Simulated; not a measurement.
# Real and imaginary parts of ε for KTaO₃

KTaO₃, cubic, space group Pm3̄m (No. 221), with a = 3.988 Å. The program computed the response with PBE and spin–orbit coupling, for independent particles, on a mesh of 6 × 6 × 6 k-points, with Gaussian lines of 0.17 eV full width.

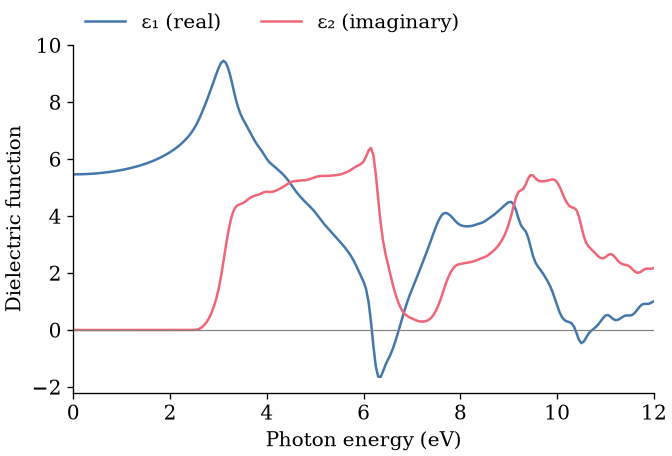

With the ions held still, the dielectric constant at zero frequency is 5.47; its root, 2.34, is the refractive index between the lattice vibrations and the gap. ε₂ is largest at 6.2 eV, where it reaches 6.39, with a further clear peak at 9.5 eV. ε₁ first turns negative at 6.2 eV. The smallest vertical gap on the mesh is 2.63 eV.

Weak waves in the curves can still stem from the k-mesh. Excitons are missing, so measured absorption is stronger near its onset. Local fields are left out too. The smallest gap of all, 2.08 eV on the mesh, is indirect; the weak absorption that sets in there needs phonons and is missing here. PBE as a rule gives too small gaps, so direct absorption probably starts at a higher energy in the real crystal.

Cost of the run (SCF and optical response, PBE, spin-orbit, KTaO3, 5 atoms, k-mesh 6×6×6, cutoff 420 eV, dense mesh 6×6×6): 2.2 min of wall time on 2 threads of Arm Neoverse V2, shared host.
